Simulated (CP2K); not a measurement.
**H2Se (hydrogen selenide): PM6**

What is the vertical ionisation energy of H2Se (hydrogen selenide) at PM6? 

The calculation is run with CP2K 2026.2.

4 further runs of the same task are left out: 3 that didn't finish, 1 set aside as unsound or not needed.

**Experimental background.**

NIST CCCBDB quotes, for the gas: dipole moment 0.63 D.

The runs below are set against these values where they give the same quantity.

### Step 1. The structure to begin with

The species is H2Se (3 atoms), meant as a singlet with charge 0. As SMILES, `[SeH2]`. The shape is that of a PBE0-D4/def2-TZVP optimisation.

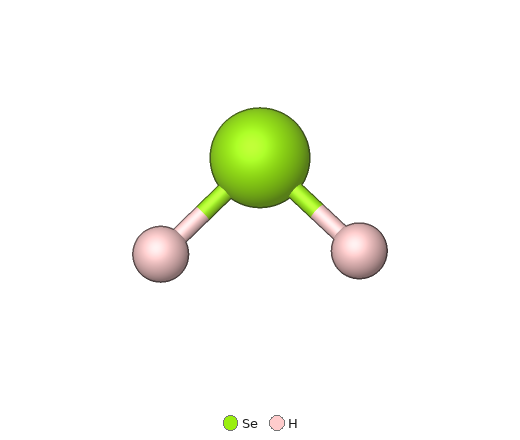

The structure, seen from a chosen angle (selenium green, hydrogen pink).

### Step 2. The energy at PM6

run.inp

```
&GLOBAL
  PROJECT_NAME run
  RUN_TYPE ENERGY
  PRINT_LEVEL MEDIUM
&END GLOBAL

&FORCE_EVAL
  METHOD QS
  &DFT
    CHARGE 0
    MULTIPLICITY 1
    # Quickstep
    &QS
      METHOD PM6
      EPS_DEFAULT 1.0E-10
      &SE
        &COULOMB
          CUTOFF [angstrom] 50
          RC_RANGE [angstrom] 0
        &END COULOMB
        &EXCHANGE
          CUTOFF [angstrom] 50
          RC_RANGE [angstrom] 0
        &END EXCHANGE
      &END SE
    &END QS
    &POISSON
      PERIODIC NONE
      POISSON_SOLVER ANALYTIC
    &END POISSON
    # self-consistent field
    &SCF
      SCF_GUESS ATOMIC
      EPS_SCF 1.0E-07
      MAX_SCF 150
      ADDED_MOS 4
      &DIAGONALIZATION
        ALGORITHM STANDARD
      &END DIAGONALIZATION
      &MIXING
        METHOD DIRECT_P_MIXING
        ALPHA 0.4
      &END MIXING
    &END SCF
    &PRINT
      &MOMENTS
        PERIODIC F
        REFERENCE COM
        MAX_MOMENT 1
      &END MOMENTS
      &MO ON
        ENERGIES T
        OCCUPATION_NUMBERS T
        NDIGITS 6
        &EACH
          QS_SCF 0
        &END EACH
        ADD_LAST NUMERIC
      &END MO
      &HIRSHFELD OFF
      &END HIRSHFELD
    &END PRINT
  &END DFT
  &SUBSYS
    &CELL
      ABC [angstrom] 9.2 9.9 8.7
      PERIODIC NONE
    &END CELL
    &COORD
      UNIT bohr
      Se     1.0594938    -0.5191078     0.5294824
      H      0.0858503     2.0633542     0.2718938
      H     -1.1453441    -1.5442653    -0.8013573
    &END COORD
    &TOPOLOGY
      &CENTER_COORDINATES
      &END CENTER_COORDINATES
    &END TOPOLOGY
  &END SUBSYS
&END FORCE_EVAL
```

Command:

```console
$ OMP_NUM_THREADS=1 cp2k.psmp -i run.inp > run.out 2>&1
```

Output:

```text
CP2K| version string:                                       CP2K version 2026.2
[...]
 GLOBAL| Method name                                                        CP2K
[...]
 GLOBAL| Run type                                                         ENERGY
[...]
 *** WARNING in qs_environment.F:2210 :: More added MOs requested than     ***
 *** available. The full set of unoccupied MOs will be used. Use           ***
 *** 'ADDED_MOS -1' to always use all available MOs and to get rid of this ***
[...]
                             - Atoms:                                          3
[...]
                             - Spherical basis functions:                      6
[...]
 Number of electrons:                                                          8
[...]
     1 P_Mix/Diag. 0.40E+00    0.0     0.92261999        -4.9609897686 -4.96E+00
[...]
    12 DIIS/Diag.  0.23E-08    0.0     0.00000001        -6.2018798749 -2.58E-14
  *** SCF run converged in    12 steps ***
  Core-core repulsion energy [eV]:                             87.09092019213213
  Core Hamiltonian energy [eV]:                              -238.91964172396652
  Two-electron integral energy [eV]:                          -33.86602475138386
  Electronic energy [eV]:                                    -255.85265409965848
  Total energy [eV]:                                         -168.76173390752635
  Atomic reference energy [eV]:                               168.64166593378397
  Heat of formation [kcal/mol]:                                -2.76883347093891
[...]
 SE_DIPOLE| Moment [Debye]          1.08303501      -0.53063969       0.54124024
 SE_DIPOLE| Derivative [a.u.]       0.00000000       0.00000000       0.00000000
 ENERGY| Total FORCE_EVAL ( QS ) energy [hartree]             -6.201879874876888
[...]
```

It took 0.26 s on 1 thread of Arm Neoverse V1, shared host.

### Step 3. The doublet cation, same level

molecule.inp

```
&GLOBAL
    PROJECT molecule
    RUN_TYPE ENERGY
    PRINT_LEVEL MEDIUM
&END

&FORCE_EVAL
    METHOD Quickstep
    &DFT
        CHARGE 1
        MULTIPLICITY 2
        UKS T
        &QS
            METHOD PM6
            EPS_DEFAULT 1.0E-10
            &SE
                &COULOMB
                    CUTOFF [angstrom] 50
                    RC_RANGE [angstrom] 0
                &END
                &EXCHANGE
                    CUTOFF [angstrom] 50
                    RC_RANGE [angstrom] 0
                &END
            &END
        &END
        &POISSON
            PERIODIC NONE
            POISSON_SOLVER ANALYTIC
        &END
        &SCF
            SCF_GUESS ATOMIC
            EPS_SCF 1.0E-07
            MAX_SCF 150
            ADDED_MOS 4
            &DIAGONALIZATION
                ALGORITHM STANDARD
            &END
            &MIXING
                METHOD DIRECT_P_MIXING
                ALPHA 0.4
            &END
        &END
        &PRINT
            &MOMENTS
                PERIODIC F
                REFERENCE COM
                MAX_MOMENT 1
            &END
            &MO ON
                ENERGIES T
                OCCUPATION_NUMBERS T
                NDIGITS 6
                &EACH
                    QS_SCF 0
                &END
                ADD_LAST NUMERIC
            &END
            &HIRSHFELD OFF
            &END
        &END
    &END
    &SUBSYS
        &CELL
            ABC [angstrom] 9.2 9.9 8.7
            PERIODIC NONE
        &END
        &COORD
            UNIT bohr
            Se     1.0594938    -0.5191078     0.5294824
            H      0.0858503     2.0633542     0.2718938
            H     -1.1453441    -1.5442653    -0.8013573
        &END
        &TOPOLOGY
            &CENTER_COORDINATES
            &END
        &END
    &END
&END
```

Command:

```console
$ OMP_NUM_THREADS=1 cp2k.psmp -i molecule.inp > molecule.out 2>&1
```

Output:

```text
CP2K| version string:                                       CP2K version 2026.2
[...]
 GLOBAL| Method name                                                        CP2K
[...]
 GLOBAL| Run type                                                         ENERGY
[...]
 *** WARNING in qs_environment.F:2191 :: More ADDED_MOs requested for beta ***
 *** spin than available.                                                  ***
 *** WARNING in qs_environment.F:2210 :: More added MOs requested than     ***
 *** available. The full set of unoccupied MOs will be used. Use           ***
 *** 'ADDED_MOS -1' to always use all available MOs and to get rid of this ***
[...]
                             - Atoms:                                          3
[...]
                             - Spherical basis functions:                      6
[...]
 Number of electrons:                                                          4
[...]
     1 P_Mix/Diag. 0.40E+00    0.0     0.56168573        -4.5726173775 -4.57E+00
[...]
    16 DIIS/Diag.  0.86E-07    0.0     0.00000006        -5.8828948113  4.53E-14
  *** SCF run converged in    16 steps ***
  Core-core repulsion energy [eV]:                             87.09092019213213
  Core Hamiltonian energy [eV]:                              -208.45442568942022
  Two-electron integral energy [eV]:                          -77.43640680077459
  Electronic energy [eV]:                                    -247.17262908980751
  Total energy [eV]:                                         -160.08170889767538
  Atomic reference energy [eV]:                               168.64166593378397
  Heat of formation [kcal/mol]:                               197.39731430993518
[...]
 SE_DIPOLE| Moment [Debye]          1.47814864      -0.72422851       0.73869585
 SE_DIPOLE| Derivative [a.u.]       0.00000000       0.00000000       0.00000000
 ENERGY| Total FORCE_EVAL ( QS ) energy [hartree]             -5.882894811287056
[...]
```

It took 0.29 s on 1 thread of Arm Neoverse V1, shared host.

### Step 4. Results

Level: PM6.

| quantity | value |
| --- | --- |
| singlet H2Se: total energy | -6.20188 Eh |
| singlet H2Se: dipole moment | 1.32 D |
| singlet H2Se: HOMO energy | -8.76 eV |
| singlet H2Se: LUMO energy | 1.43 eV |
| singlet H2Se: HOMO–LUMO gap | 10.19 eV |
| singlet H2Se: heat of formation | -2.8 kcal/mol |
| doublet cation: total energy | -5.88289 Eh |
| doublet cation: HOMO energy (highest over α and β) | -16.73 eV |
| doublet cation: LUMO energy (lowest over α and β) | -8.60 eV |
| doublet cation: heat of formation | 197.4 kcal/mol |
| vertical ionisation energy (to the doublet cation) | 8.680 eV |

In words: The vertical ionisation energy comes to 8.68 eV (837 kJ/mol). Experiment gives 0.63 D for the dipole moment (NIST CCCBDB), so the computed value is 0.69 D (110 %) too high.
